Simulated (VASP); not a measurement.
# Bands of CsAuBr₃ along high-symmetry lines, by element

CsAuBr₃, tetragonal, space group I4/mmm (No. 139); a = 7.759 Å and c = 11.308 Å. Calculated in VASP with the SCAN functional (3 × 3 × 3 k-points). The size of the dots shows how much of each state lies on each element, as shares of the weight projected on atoms.

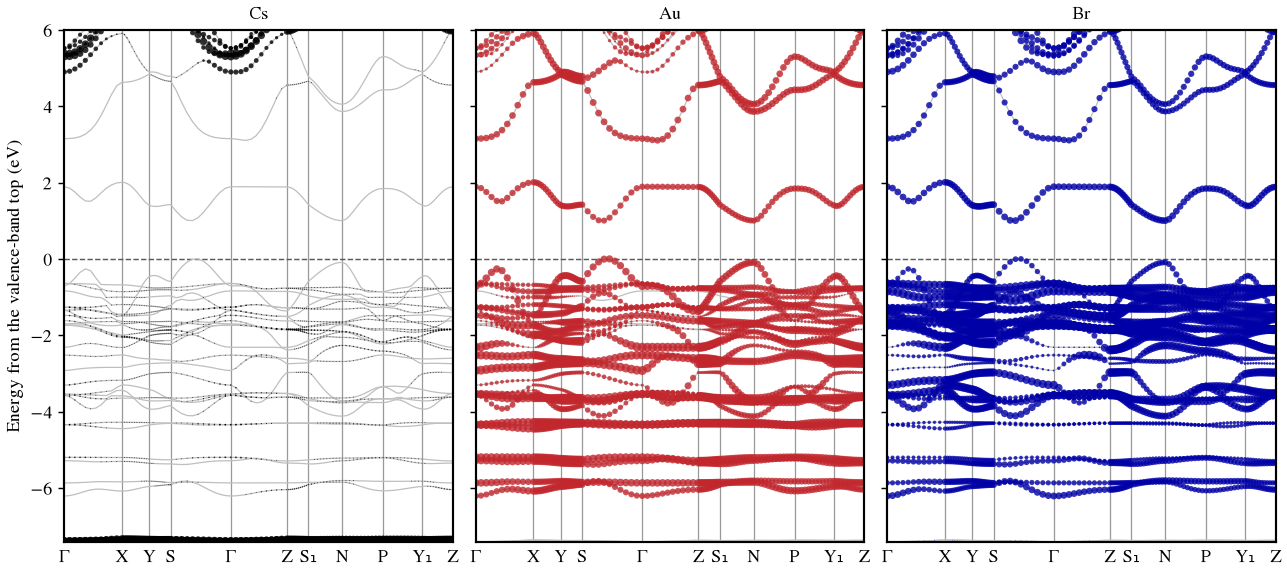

At the valence-band top, between S and Γ (about 45 % of the way from S), 62 % of the weight lies on Au and 38 % on Br. At the conduction-band bottom, at N, 56 % of the weight lies on Br and 44 % on Au. Along this path the valence-band top lies between S and Γ (about 45 % of the way from S) and the conduction-band bottom at N. The gap is 1.00 eV, only 8 meV less than the smallest vertical one. Another minimum, between S and Γ (about 36 % of the way from S), lies only 1 meV higher. Spin–orbit coupling is left out; with Au in the crystal it would split and shift some of these bands, gaps included.

Cost of the run (VASP, SCF and bands, SCAN, CsAuBr3, 10 atoms, k-mesh 3×3×3, cutoff 400 eV): 8.3 min of wall time on 8 MPI ranks of Intel Xeon 6975P-C (Granite Rapids), shared host.
